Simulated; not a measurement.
# Bi2Se3: field-gradient calculation

System: Bi2Se3 (R-3m, 5 atoms in the cell).
Method: DFT, r2SCAN, plane-wave PAW, default files, scalar-relativistic, no spin polarisation.

The structure derives from an entry of the Crystallography Open Database. It belongs to a series of runs on one base structure; here: functional r2SCAN. Figures and captions count atoms from 1; the log counts them from 0 in places.

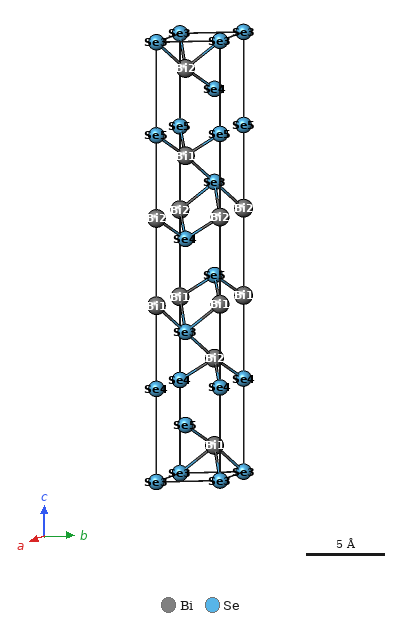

Fig. 1: The structure (ball-and-stick view of the cell 3 times as large as that of the calculation, set on its symmetry axes, seen slightly off an axis; atoms are numbered from 1 in the order of the input). Near neighbours in the crystal (not all of them lie inside the picture): Bi has 6 Se at 2.85 to 3.07 Å; Se has 6 Bi at 3.07 Å; Se has 3 Bi at 2.85 Å.

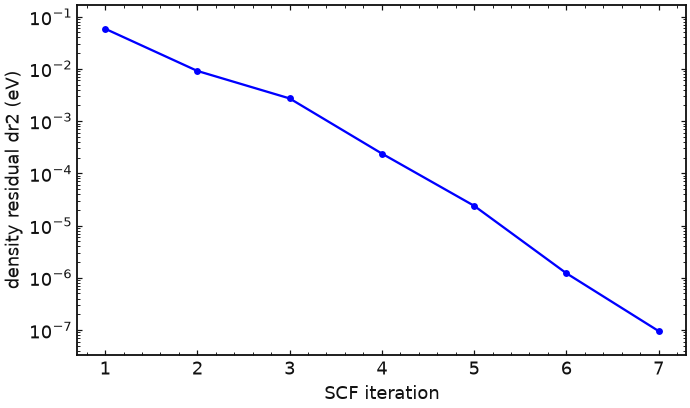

Fig. 2: Convergence of the self-consistent field: density residual dr2 against the SCF iteration. The residual falls at every step.

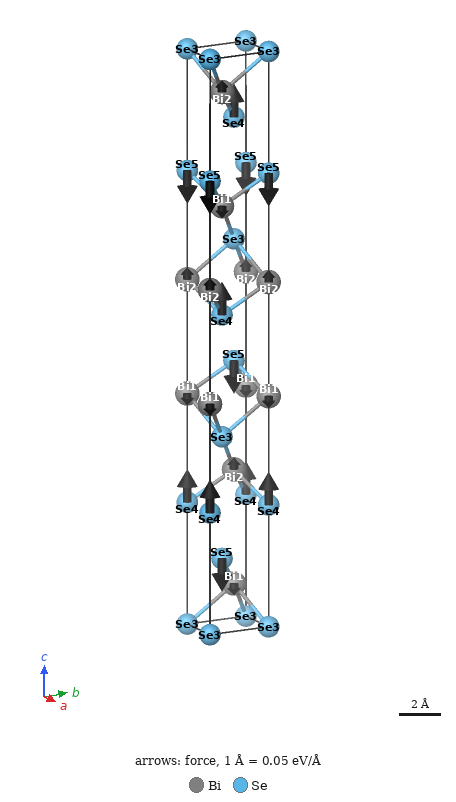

Fig. 3: Forces on the atoms as black arrows (ball-and-stick view of the cell 3 times as large as that of the calculation, set on its symmetry axes, seen slightly off an axis; atoms are numbered from 1 in the order of the input). The largest act on Se4, Se5 (0.08 eV/Å); Bi1, Bi2 (0.03 eV/Å). The geometry is not a stationary point of this energy.

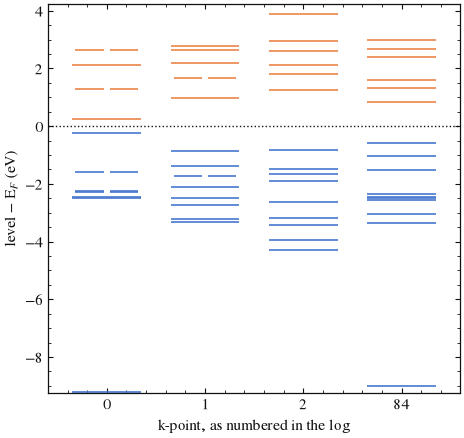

Fig. 4: Kohn–Sham levels near the Fermi level (dotted) at the few k-points that the log prints; levels within 0.02 eV of each other stand side by side. Among these points the highest filled and lowest empty levels are 0.49 eV apart, which is the gap on the mesh.

These pictures come from the run below.

Input:
```yaml
crystal:
  lattice:
    - [2.0715, 1.1959810826, 9.5453333333]
    - [-2.0715, 1.1959810826, 9.5453333333]
    - [0.0, -2.3919621653, 9.5453333333]
  atoms:
    - { symbol: Bi, position: [0.4008, 0.4008, 0.4008] }
    - { symbol: Bi, position: [0.5992, 0.5992, 0.5992] }
    - { symbol: Se, position: [0.0, 0.0, 0.0] }
    - { symbol: Se, position: [0.2117, 0.2117, 0.2117] }
    - { symbol: Se, position: [0.7883, 0.7883, 0.7883] }
kpoints:
  mp_grid: { grid: [9, 9, 9] }
scf:
  occupations: { method: fermi_dirac, width: 0.01 }
hamiltonian:
  xc: r2scan
  pseudopotentials: { kind: paw }
output:
  forces: true
  stress: true
  populations: true
  efg: { quadrupole_moments_barn: { Bi: -0.516 }, contact_densities: true }
```

Launched with:
```bash
dft run input.yaml --threads 1 --pin off --max-ram 3072MiB --backend cpu --events-out ev --progress --plain --runs-dir out
```

What the program printed:
```
basis.fft_grid_basis auto: the FFT boxes are laid along the combinations [[1, 0, -1], [0, 1, -1], [0, 0, 1]] of the cell's own vectors, 4.143, 4.143 and 9.840 Å long. The dense box has 32×32×72 points. Along the cell's own vectors, as sized, it would have 72×72×72, 5.06 times as many. Of the 12 symmetry operations that the crystal satisfies within crystal.symmetry.tolerance (time reversal apart; of a slab, those that keep its plane) the dense box along the cell's own vectors carries 12, and the one as laid loses 8 of those. basis.fft_grid_basis: typed keeps the cell's own vectors: state it where this run's energies or levels are differenced outside the engine with another run's, or held beside a run that keeps those vectors.
Bi: output.efg is read without spin–orbit coupling, which moves field gradients at and beside such atoms by some per cent and up to a factor of two; PAW files take it under magnetization.noncollinear and magnetization.spin_orbit
Engine: dft, aarch64-unknown-linux-gnu
Pseudopotentials: kind: paw
Pseudopotential: Bi, paw, valence charge 15, recommended cutoff 500 eV (meta_gga), Bi.paw
Pseudopotential: Se, paw, valence charge 16, recommended cutoff 500 eV (meta_gga), Se.paw
Functional definition: r2SCAN
  parameter k0 = 0.174
  parameter k1 = 0.065
  parameter a1 = 4.9479
  exchange = r2scan_x(k0 = k0, k1 = k1, a1 = a1)
  correlation = r2scan_c
Crystal: 5 atoms, lattice volume = 141.890 Å³
Basis set: ecut = 500 eV, 3587 PW (Γ), FFT grids on a1−a3, a2−a3, a3, exchange–correlation on 128×128×288 points (64 copies of the dense FFT grid, shifted against one another)
Bands: 47, of which v1, the nominal top of the filled ones, is band 39 counted from 1 (38 counted from 0)
Symmetry: 12 space group operations
Space group: R-3m (ITA 166), of the structure as read, at distance tolerance 5.2e-5 Å
k-points: 85 of 729
Non-local potential: Bi, projectors of the file, l = 0: 2, l = 1: 2, l = 2: 2, l = 3: 2
Non-local potential: Se, projectors of the file, l = 0: 2, l = 1: 2, l = 2: 3, l = 3: 1
PAW form: soft (Blöchl's): semilocal exchange-correlation on the pseudo side does not see the compensation charge
PAW frozen core: Bi, regenerated for the run's functional (the file was generated under x = pbe(κ = 0.804, μ = 0.2195149727645171), c = pbe(β = 0.06672455060314922))
PAW frozen core: Se, regenerated for the run's functional (the file was generated under x = pbe(κ = 0.804, μ = 0.2195149727645171), c = pbe(β = 0.06672455060314922))
PAW one-centre angular grid: Bi, 590 points (default); XC on 160 Gauss nodes
PAW one-centre angular grid: Se, 590 points (default); XC on 160 Gauss nodes
Initial density: superposition of atomic densities (neutral atoms: chi_scale 0, normalization atom), corrected by the library's trained network
Initial wavefunctions: pseudopotential atomic-orbital guess
Functional: x = r2scan, c = r2scan; τ floored in thin density (d = 2e-4 eV/Å³)
SCF iter   1: F=—  HF=-41258.587879 eV  |F-HF|=—  |Δ(HF+E_count)|=         —  Δρ=4.63e-3  dr2=5.88e-2  dr2_τ=1.19e-2  ethr=1.77e-3  ⟨swp⟩=7.5  Hψ=16675  notcnv=0
preconditioner: auto → Resta (q_TF=auto, 2.469 Å⁻¹)  ε∞=3.8  [insulator: Δε(μ)=0.524 eV  Ē_g=9.922 eV  σ=0.010 eV  W_gap=1.00  n_scr=36 (ndim 8)  ℏωp=16.5 eV  f_vac=0.032  D(μ)=0.00/eV (n_scr^D=0)  ε∞_Penn≈3.8]
SCF iter   2: F=—  HF=-41258.596151 eV  |F-HF|=—  |Δ(HF+E_count)|=   8.27e-3  Δρ=2.25e-3  dr2=9.14e-3  dr2_τ=5.14e-4  ethr=7.53e-5  ⟨swp⟩=3.7  Hψ=8198  notcnv=0  defer=125
SCF iter   3: F=—  HF=-41258.596388 eV  |F-HF|=—  |Δ(HF+E_count)|=   2.37e-4  Δρ=1.08e-3  dr2=2.72e-3  dr2_τ=6.99e-5  ethr=1.17e-5  ⟨swp⟩=3.6  Hψ=6651  notcnv=0  defer=125
SCF iter   4: F=—  HF=-41258.596489 eV  |F-HF|=—  |Δ(HF+E_count)|=   1.01e-4  Δρ=3.50e-4  dr2=2.39e-4  dr2_τ=7.24e-6  ethr=3.49e-6  ⟨swp⟩=2.0  Hψ=4996  notcnv=0  defer=125
SCF iter   5: F=—  HF=-41258.596534 eV  |F-HF|=—  |Δ(HF+E_count)|=   4.53e-5  Δρ=1.43e-4  dr2=2.39e-5  dr2_τ=6.84e-7  ethr=3.06e-7  ⟨swp⟩=2.0  Hψ=6560  notcnv=0  defer=125
SCF iter   6: F=—  HF=-41258.596648 eV  |F-HF|=—  |Δ(HF+E_count)|=   1.14e-4  Δρ=2.57e-5  dr2=1.22e-6  dr2_τ=2.73e-8  ethr=3.06e-8  ⟨swp⟩=2.0  Hψ=6333  notcnv=0  defer=125
SCF iter   7: F=-41258.596649 eV  HF=-41258.596649 eV  |F-HF|=5.43e-8  |Δ(HF+E_count)|=   6.18e-7  Δρ=7.49e-6  dr2=9.53e-8  dr2_τ=5.49e-9  ethr=1.28e-10  ⟨swp⟩=9.8  Hψ=20306  notcnv=0
SCF 1 converged in 7 iterations: F = -41258.596649 eV  dr2 = 9.53e-8
  greatest PAW one-centre occupation: 1.000 electrons in one spin orbital (limit 2), on the Se atom at site 4 (counted from 0), in its partial waves of l = 2
SCF converged after 7 iterations
Free energy (F): -41258.596649 eV
Harris-Foulkes:  -41258.596649 eV  (|F-HF|=5.43e-8)
Internal energy: -41258.596649 eV  (E = F + TS)
E sigma→0 (E₀):  -41258.596649 eV
Fermi energy:    9.162859 eV
--- Per-component energies (eV) ---
  E_band       = -1400.389883
  E_kinetic    = 956.161950
  E_local      = -10363.753671  (includes V_loc(G=0)·N_el)
  E_nonlocal   = -659.208013
  E_hartree    = 4615.611976
  E_xc         = -578.338221
  E_vxc        = -631.981082  (∫ρ·V_xc dr)
  E_paw        = -27151.149724  (= ΣΔE_a)
  E_vpaw       = 30.171272  (= ΣTr[D̂ρ^β])
  E_aug_tail   = -0.001150  (compensation charges beyond the density's cutoff)
  E_vtau       = 37.000466  (kinetic-family band-sum trace: ∫τ·v_τ [+ j·A + Jᵃ·Aᵃ] dr)
  E_ewald      = -8074.376580
  E_core_change = -3.543216  (= ΣΔE_core)
  E_smearing   = -0.000000  (= −TS)
  E_closure    = -0.000000  (closes the sum)
  Σ components = -41258.596649   (vs F -41258.596649, Δ=0.00e0)
--- Forces (eV/Å), atoms counted from 1 ---
  atom   1  Bi     0.00000000     0.00000000    -0.03001730
  atom   2  Bi     0.00000000    -0.00000000     0.03001730
  atom   3  Se    -0.00000000     0.00000000    -0.00000000
  atom   4  Se     0.00000000    -0.00000000     0.08282310
  atom   5  Se     0.00000000     0.00000000    -0.08282310
  max |Σ_I F_I| component: 1.64e-31 eV/Å
--- Stress (GPa, compression-positive) ---
        1.338455       0.000000       0.000000
        0.000000       1.338455      -0.000000
        0.000000      -0.000000       1.532055
  P = ⅓ Tr σ = 1.4030 GPa (14.030 kbar)
--- PAW observables at the nuclei: V_zz in 10²¹ V/m², potentials from the cell's mean, atoms counted from 1 ---
  atom   1  Bi V_zz =    +1.420682   η = 0.0000   by run symmetry: allowed   C_q = -17.7256 MHz
            electrostatic potential = -17828.190524 V   contact ρ = 17899150.137134 e/Å³
  atom   2  Bi V_zz =    +1.420682   η = 0.0000   by run symmetry: allowed   C_q = -17.7256 MHz
            electrostatic potential = -17828.190524 V   contact ρ = 17899150.137134 e/Å³
  atom   3  Se V_zz =    +7.525654   η = 0.0000   by run symmetry: allowed
            electrostatic potential = -4712.756557 V   contact ρ = 262662.082182 e/Å³
  atom   4  Se V_zz =    -2.964372   η = 0.0000   by run symmetry: allowed
            electrostatic potential = -4712.595316 V   contact ρ = 262670.066342 e/Å³
  atom   5  Se V_zz =    -2.964372   η = 0.0000   by run symmetry: allowed
            electrostatic potential = -4712.595316 V   contact ρ = 262670.066342 e/Å³
--- Band table (eV; the first three rows and the last of 85) ---
  k-point 0: bands = ["-39.3030", "-39.3030", "-39.3027", "-39.3027", "-39.2939", "-39.2939", "-39.2933", "-39.2933", "-39.2888", "-39.2886", "-39.1613", "-39.1540", "-39.1540", "-39.1230", "-39.1230", "-15.0759", "-15.0759", "-15.0738", "-15.0738", "-15.0646", "-15.0620", "-15.0530", "-15.0530", "-15.0503", "-15.0503", "-6.1195", "-5.3511", "-4.4636", "-0.8708", "-0.0359", "6.6858", "6.7092", "6.8784", "6.8784", "6.9018", "6.9018", "7.5684", "7.5684", "8.9199", "9.4059", "10.4531", "10.4531", "11.2715", "11.8201", "11.8201", "15.2009", "16.4001"]
  k-point 1: bands = ["-39.3030", "-39.3030", "-39.3027", "-39.3027", "-39.2939", "-39.2939", "-39.2933", "-39.2933", "-39.2888", "-39.2886", "-39.1613", "-39.1540", "-39.1540", "-39.1230", "-39.1230", "-15.0779", "-15.0754", "-15.0729", "-15.0708", "-15.0628", "-15.0602", "-15.0548", "-15.0534", "-15.0519", "-15.0502", "-6.0020", "-5.2508", "-4.3936", "-0.9457", "-0.1764", "5.8329", "5.9462", "6.4402", "6.6682", "7.0432", "7.4258", "7.4263", "7.7765", "8.2978", "10.1542", "10.8333", "10.8445", "11.3401", "11.8130", "11.9568", "14.9229", "15.4503"]
  k-point 2: bands = ["-39.3030", "-39.3030", "-39.3027", "-39.3026", "-39.2940", "-39.2939", "-39.2934", "-39.2933", "-39.2887", "-39.2886", "-39.1612", "-39.1540", "-39.1540", "-39.1230", "-39.1229", "-15.0841", "-15.0806", "-15.0661", "-15.0640", "-15.0613", "-15.0571", "-15.0561", "-15.0532", "-15.0526", "-15.0497", "-5.6583", "-4.9700", "-4.2088", "-1.2218", "-0.5743", "4.8819", "5.2292", "5.7364", "5.9791", "6.5382", "7.2641", "7.5083", "7.6962", "8.3399", "10.4291", "10.9819", "11.2716", "11.7532", "12.1118", "13.0526", "14.0404", "15.4702"]
  k-point 84: bands = ["-39.3030", "-39.3030", "-39.3027", "-39.3027", "-39.2939", "-39.2939", "-39.2933", "-39.2933", "-39.2888", "-39.2886", "-39.1613", "-39.1540", "-39.1540", "-39.1230", "-39.1230", "-15.0779", "-15.0754", "-15.0729", "-15.0708", "-15.0626", "-15.0603", "-15.0549", "-15.0535", "-15.0519", "-15.0502", "-5.8401", "-5.5921", "-4.1076", "-1.3444", "0.1475", "5.7941", "6.1070", "6.5961", "6.6823", "6.7184", "6.8257", "7.6292", "8.1214", "8.5767", "9.9858", "10.4745", "10.7615", "11.5541", "11.8442", "12.1427", "15.1354", "15.4978"]
--- Löwdin populations: 5 sites ---
  site symbol       q [e]
     0     Bi     14.2828
     1     Bi     14.2828
     2     Se     16.5535
     3     Se     16.3462
     4     Se     16.3462
  spilling = 0.002417 (of n_electrons = 78.000000)
```

File populations.tsv:
```
# site	symbol	l	j	q
# orbitals = lowdin
# n_electrons = 78.000000
# spilling = 0.002417
0	Bi	0_6S	-	1.966922
0	Bi	1_6P	-	2.317293
0	Bi	2_5D	-	9.998587
1	Bi	0_6S	-	1.966922
1	Bi	1_6P	-	2.317293
1	Bi	2_5D	-	9.998587
2	Se	0_4S	-	1.865553
2	Se	1_4P	-	4.688144
2	Se	2_3D	-	9.999844
3	Se	0_4S	-	1.887424
3	Se	1_4P	-	4.458903
3	Se	2_3D	-	9.999823
4	Se	0_4S	-	1.887424
4	Se	1_4P	-	4.458903
4	Se	2_3D	-	9.999823
```

Key numbers:

- outcome: converged
- space group (tolerance 0.01 Å): R-3m (166)
- electrons treated: 78
- free energy: −41258.5966 eV
- Fermi energy: 9.163 eV
- gap on the k-point mesh: 0.49 eV
- pressure: 1.40 GPa
- field gradient V_zz (10²¹ V/m²): Bi 1.42, Bi 1.42, Se 7.53, Se −2.96, Se −2.96
- largest force (length of the vector): 0.083 eV/Å
- hardware: 1 thread of Arm Neoverse V2, 24 GiB of memory available, shared host
- wall time: 81 s
- peak memory: 1 GiB

Notes:

Warnings of the run: the field gradients leave out spin–orbit coupling. Spin–orbit coupling is left out, which matters for Bi.
